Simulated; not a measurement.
# C2H6IIn: a spread of methods and bases, part 2 of 2

Gaussian basis; the settings change from run to run.

## 7. RPBE/def2-mTZVPP

Set apart from the defaults: atoms shaken by 0.15 Å, D3(BJ) dispersion, the search for lower states set to off.

File in.yaml:

```yaml
crystal:
  periodic: [false, false, false]
  atoms:
    - {symbol: C, position_ang: [-0.429557, 1.709146, -0.854588]}
    - {symbol: In, position_ang: [-0.312673, -0.018218, -0.473719]}
    - {symbol: C, position_ang: [1.102195, -1.552162, 0.869765]}
    - {symbol: I, position_ang: [-2.034956, -2.046541, -1.356652]}
    - {symbol: H, position_ang: [-0.086966, 2.614565, -0.198384]}
    - {symbol: H, position_ang: [-0.790080, 1.953275, -1.578387]}
    - {symbol: H, position_ang: [-1.562682, 2.366095, -0.307915]}
    - {symbol: H, position_ang: [0.568064, -1.640352, 2.028207]}
    - {symbol: H, position_ang: [1.515136, -2.137389, 0.451112]}
    - {symbol: H, position_ang: [1.932437, -0.699288, 1.381991]}
basis:
  gaussian: {orbitals: def2-mTZVPP}
hamiltonian: {xc: {name: RPBE}, dispersion: d3bj}
scf: {lower_state_search: off}
output: {forces: true}
```

Command:

```sh
dft run in.yaml --threads 4 --pin off --events-out ev --progress --plain --max-ram 10444MiB
```

Output (excerpt; [...] marks lines left out):

```text
Functional definition: RPBE
  name "RPBE"
  cite "Hammer, Hansen & Nørskov, Phys. Rev. B 59, 7413 (1999) doi:10.1103/PhysRevB.59.7413"
  cite "Perdew, Burke & Ernzerhof, Phys. Rev. Lett. 77, 3865 (1996) doi:10.1103/PhysRevLett.77.3865"
[...]
1393 factors; their error is unknown
[...]
mean field -15441.26094144 eV, -567.4558731352 hartree, gradient 9.9e-6 eV, S^2 0.000000; 0 other end points of the search recorded, 0 dependent functions left out
[...]
reference -15441.26099777 eV, -567.4558752053 hartree; 32, 32 occupied and 108, 108 virtual orbitals, 1393 factors
Total energy: -15442.80496635 eV, -567.5126150042 hartree
Atom 0 at    -0.429557     1.709146    -0.854588 Å, force     3.058422     8.298035    15.901990 eV/Å
Atom 1 at    -0.312673    -0.018218    -0.473719 Å, force     1.464897   -11.997424     3.510872 eV/Å
Atom 2 at     1.102195    -1.552162     0.869765 Å, force    -9.911996    19.193104    14.164717 eV/Å
Atom 3 at    -2.034956    -2.046541    -1.356652 Å, force     0.259768     0.621176    -0.005010 eV/Å
Atom 4 at    -0.086966     2.614565    -0.198384 Å, force     1.207640    -1.499062    -1.582114 eV/Å
Atom 5 at    -0.790080     1.953275    -1.578387 Å, force    -6.281314     5.371516   -16.366584 eV/Å
Atom 6 at    -1.562682     2.366095    -0.307915 Å, force     1.234921    -2.398194    -0.477711 eV/Å
Atom 7 at     0.568064    -1.640352     2.028207 Å, force     0.900367    -0.821825    -3.483395 eV/Å
Atom 8 at     1.515136    -2.137389     0.451112 Å, force     9.551115   -14.780312    -9.836805 eV/Å
Atom 9 at     1.932437    -0.699288     1.381991 Å, force    -1.483821    -1.987014    -1.825960 eV/Å
Dipole moment:     0.295692     0.973955     0.192869 e Å
Checks for a lower state left out: stability, starts, cluster_reference, orbital_swaps, neighbouring_geometries, increment
```

It took 0.95 s on 4 threads of AMD EPYC 7B13, shared host.

Largest force 25.831 eV/Å, dipole 4.98 D.

## 8. wPBEh/def2-TZVP

This run has charge -1, multiplicity 2, atoms shaken by 0.03 Å, the search for lower states set to full.

File in.yaml:

```yaml
crystal:
  periodic: [false, false, false]
  atoms:
    - {symbol: C, position_ang: [-0.539511, 1.781941, -0.674455]}
    - {symbol: In, position_ang: [-0.281144, -0.247293, -0.226259]}
    - {symbol: C, position_ang: [1.044185, -1.403777, 1.033555]}
    - {symbol: I, position_ang: [-2.098712, -1.848494, -1.502492]}
    - {symbol: H, position_ang: [0.268529, 2.420074, -0.365383]}
    - {symbol: H, position_ang: [-0.828022, 1.877563, -1.689154]}
    - {symbol: H, position_ang: [-1.459046, 2.131058, -0.160509]}
    - {symbol: H, position_ang: [0.518745, -1.790025, 1.889747]}
    - {symbol: H, position_ang: [1.387617, -2.308946, 0.418844]}
    - {symbol: H, position_ang: [1.848146, -0.809660, 1.282181]}
basis:
  gaussian: {orbitals: def2-TZVP}
total_charge: -1
magnetization: {spin_polarized: true, initial_magnetization: 1}
hamiltonian: {xc: {name: wPBEh}}
scf: {lower_state_search: full}
```

Same command.

Output (excerpt; [...] marks lines left out):

```text
Functional definition: wPBEh
  name "wPBEh"
  cite "Heyd, Scuseria & Ernzerhof, J. Chem. Phys. 118, 8207 (2003) doi:10.1063/1.1564060"
  cite "Krukau, Vydrov, Izmaylov & Scuseria, J. Chem. Phys. 125, 224106 (2006) doi:10.1063/1.2404663"
  cite "Heyd & Scuseria, J. Chem. Phys. 120, 7274 (2004) doi:10.1063/1.1668634"
  cite "Ernzerhof & Perdew, J. Chem. Phys. 109, 3313 (1998) doi:10.1063/1.476928"
  cite "Perdew, Burke & Ernzerhof, Phys. Rev. Lett. 77, 3865 (1996) doi:10.1103/PhysRevLett.77.3865"
  parent pbe
[...]
1523 factors; their error is unknown
101 factors; integrals over basis functions are off by at most 5.4e-7 eV
[...]
mean field -15446.82428346 eV, -567.6603221835 hartree, gradient 1.9e-5 eV, S^2 0.753564; 7 other end points of the search recorded, 0 dependent functions left out
reference -15446.82435076 eV, -567.6603246568 hartree; 33, 32 occupied and 165, 166 virtual orbitals, 1523 factors
Total energy: -15446.82435076 eV, -567.6603246568 hartree
```

Wall time 19 s (4 threads of AMD EPYC 7B13, shared host); peak memory 1.1 GiB.

⟨S²⟩ 0.754.

## 9. SPW92/ANO-RCC-VTZP

Options: a grid of angular degree 23.

File in.yaml:

```yaml
crystal:
  periodic: [false, false, false]
  atoms:
    - {symbol: C, position_ang: [-0.587474, 1.811348, -0.653023]}
    - {symbol: In, position_ang: [-0.265711, -0.259185, -0.220933]}
    - {symbol: C, position_ang: [1.073365, -1.406116, 0.990946]}
    - {symbol: I, position_ang: [-2.029850, -1.840449, -1.526763]}
    - {symbol: H, position_ang: [0.261594, 2.422621, -0.347810]}
    - {symbol: H, position_ang: [-0.763206, 1.926955, -1.722522]}
    - {symbol: H, position_ang: [-1.479585, 2.144717, -0.119682]}
    - {symbol: H, position_ang: [0.525224, -1.782156, 1.856617]}
    - {symbol: H, position_ang: [1.429842, -2.259263, 0.413599]}
    - {symbol: H, position_ang: [1.919002, -0.809572, 1.332571]}
basis:
  gaussian: {orbitals: ANO-RCC-VTZP, final_grid: {core_spheres: 8, valence_spheres: 7, degree: 23}}
hamiltonian: {xc: {name: SPW92}}
output: {forces: true}
```

The command is unchanged.

Output (excerpt; [...] marks lines left out):

```text
Functional definition: SPW92
  name "SPW92"
  cite "Dirac, Proc. Camb. Phil. Soc. 26, 376 (1930) doi:10.1017/S0305004100016108"
  cite "Slater, Phys. Rev. 81, 385 (1951) doi:10.1103/PhysRev.81.385"
  cite "Perdew & Wang, Phys. Rev. B 45, 13244 (1992) doi:10.1103/PhysRevB.45.13244"
[...]
1996 factors; their error is unknown
[...]
mean field -355470.98159313 eV, -13063.3176266624 hartree, gradient 7.7e-5 eV, S^2 0.000000; 0 other end points of the search recorded, 0 dependent functions left out
[...]
reference -355470.98166564 eV, -13063.3176293268 hartree; 60, 60 occupied and 220, 220 virtual orbitals, 1996 factors
Total energy: -355470.98166564 eV, -13063.3176293268 hartree
Relativity: scalar
Atom 0 at    -0.587474     1.811348    -0.653023 Å, force     0.073494    -0.429563     0.083898 eV/Å
Atom 1 at    -0.265711    -0.259185    -0.220933 Å, force     0.019569     0.019541     0.018394 eV/Å
Atom 2 at     1.073365    -1.406116     0.990946 Å, force    -0.269774     0.240252    -0.255542 eV/Å
Atom 3 at    -2.029850    -1.840449    -1.526763 Å, force     0.160576     0.145481     0.120574 eV/Å
Atom 4 at     0.261594     2.422621    -0.347810 Å, force     0.224016     0.102643     0.092394 eV/Å
Atom 5 at    -0.763206     1.926955    -1.722522 Å, force    -0.048583    -0.020320    -0.265008 eV/Å
Atom 6 at    -1.479585     2.144717    -0.119682 Å, force    -0.221646     0.036197     0.135523 eV/Å
Atom 7 at     0.525224    -1.782156     1.856617 Å, force    -0.169843    -0.077565     0.185943 eV/Å
Atom 8 at     1.429842    -2.259263     0.413599 Å, force     0.053166    -0.199106    -0.174356 eV/Å
Atom 9 at     1.919002    -0.809572     1.332571 Å, force     0.179025     0.182439     0.058181 eV/Å
Dipole moment:     0.477365     0.431773     0.360879 e Å
```

Run time: 6 s. Hardware: 4 threads of AMD EPYC 7B13, shared host; peak memory 0.78 GiB.

Largest force 0.444 eV/Å, dipole 3.54 D.

## 10. SPW92/STO-3G

Set apart from the defaults: atoms shaken by 0.15 Å.

File in.yaml:

```yaml
crystal:
  periodic: [false, false, false]
  atoms:
    - {symbol: C, position_ang: [-0.558021, 1.694113, -0.542725]}
    - {symbol: In, position_ang: [-0.190891, -0.250423, 0.062696]}
    - {symbol: C, position_ang: [1.144183, -1.089082, 0.797855]}
    - {symbol: I, position_ang: [-1.985706, -1.961750, -1.487787]}
    - {symbol: H, position_ang: [0.360796, 2.667903, -0.197502]}
    - {symbol: H, position_ang: [-0.872719, 1.732894, -1.840704]}
    - {symbol: H, position_ang: [-1.701499, 2.361203, 0.030156]}
    - {symbol: H, position_ang: [0.860297, -1.638989, 1.660631]}
    - {symbol: H, position_ang: [1.337688, -2.123983, 0.627581]}
    - {symbol: H, position_ang: [1.889257, -0.689313, 1.492901]}
basis:
  gaussian: {orbitals: STO-3G}
hamiltonian: {xc: {name: SPW92}}
output: {forces: true}
```

The command is unchanged.

Output (excerpt; [...] marks lines left out):

```text
Functional definition: SPW92
  name "SPW92"
  cite "Dirac, Proc. Camb. Phil. Soc. 26, 376 (1930) doi:10.1017/S0305004100016108"
  cite "Slater, Phys. Rev. 81, 385 (1951) doi:10.1103/PhysRev.81.385"
  cite "Perdew & Wang, Phys. Rev. B 45, 13244 (1992) doi:10.1103/PhysRevB.45.13244"
[...]
876 factors; integrals over basis functions are off by at most 7.1e-5 eV
[...]
mean field -342970.76367317 eV, -12603.9430910558 hartree, gradient 1.2e-5 eV, S^2 0.000000; 0 other end points of the search recorded, 0 dependent functions left out
[...]
reference -342970.76369775 eV, -12603.9430919591 hartree; 60, 60 occupied and 10, 10 virtual orbitals, 876 factors
Total energy: -342970.76369775 eV, -12603.9430919591 hartree
Atom 0 at    -0.558021     1.694113    -0.542725 Å, force    -2.572735     5.357699    -0.415212 eV/Å
Atom 1 at    -0.190891    -0.250423     0.062696 Å, force    -1.474147     1.142939    -2.464921 eV/Å
Atom 2 at     1.144183    -1.089082     0.797855 Å, force    -0.169516    -0.511092     2.521229 eV/Å
Atom 3 at    -1.985706    -1.961750    -1.487787 Å, force     1.149308     1.186482     1.123551 eV/Å
Atom 4 at     0.360796     2.667903    -0.197502 Å, force    -3.302579    -4.014792    -1.795504 eV/Å
Atom 5 at    -0.872719     1.732894    -1.840704 Å, force     1.486403     0.206401     4.784048 eV/Å
Atom 6 at    -1.701499     2.361203     0.030156 Å, force     4.271146    -2.908383    -2.221114 eV/Å
Atom 7 at     0.860297    -1.638989     1.660631 Å, force    -3.493652    -0.099945     3.461078 eV/Å
Atom 8 at     1.337688    -2.123983     0.627581 Å, force     2.460275    -1.360153    -3.347232 eV/Å
Atom 9 at     1.889257    -0.689313     1.492901 Å, force     1.645496     1.000844    -1.645924 eV/Å
Dipole moment:     0.505420     0.300815     0.686543 e Å
```

Wall time 0.85 s (4 threads of AMD EPYC 7B13, shared host).

Largest force 5.958 eV/Å, dipole 4.34 D.

## 11. The runs in one table

```csv
level,charge,multiplicity,geometry,functions,energy (eV),time
B97M-V/def2-SVPD,0,1,relaxed,155,-15446.045,5.5 s
wB97X/def2-mTZVP,-1,2,relaxed,128,-15447.980,41 s
PBEsol/ANO-RCC-VTZP,0,1,"relaxed, point charge",280,-355633.872,7 s
wB97X-V/def2-SVP,0,1,relaxed,110,-15444.860,8 s
PBE0-DH/def2-SVP,0,1,relaxed,110,-15438.607,4 s
RPBE/def2-mTZVPP,0,1,shaken,140,-15442.805,0.95 s
wPBEh/def2-TZVP,-1,2,shaken,198,-15446.824,19 s
SPW92/ANO-RCC-VTZP,0,1,relaxed,280,-355470.982,6 s
SPW92/STO-3G,0,1,shaken,70,-342970.764,0.85 s
```

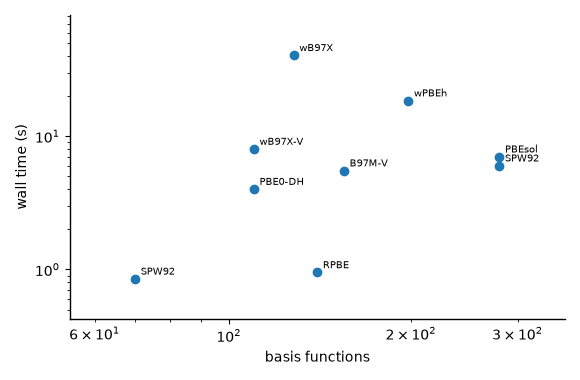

Wall time against the number of basis functions (shared host).

## 12. Outcome

The summary covers parts 1 to 2.

| quantity | value |
| --- | --- |
| runs | 9 |
| quickest | SPW92/STO-3G, 0.85 s |
| slowest | wB97X/def2-mTZVP, 41 s |
| spread of total energies, same state and geometry | 340032.4 eV |
| dipole, same state and geometry | 3.54 to 3.68 D |

In words: Run time spans a factor of 48, from SPW92/STO-3G to wB97X/def2-mTZVP. The jobs differ in tasks and options as well as level. The totals spread over 340032 eV; they can't be compared across methods or bases. Some of these runs are scalar-relativistic and others not, which shifts the totals of all-electron atoms past neon by eV; core potentials, where a basis has them, take the core out of the total altogether. At the PBE0-D4/def2-TZVP geometry and in the same state, runs without warnings or point charges leave forces up to 0.44 eV/Å (SPW92/ANO-RCC-VTZP), against 25.8 eV/Å where the atoms were moved. At that geometry and state the dipole changes by 4 % between the lowest and highest value.
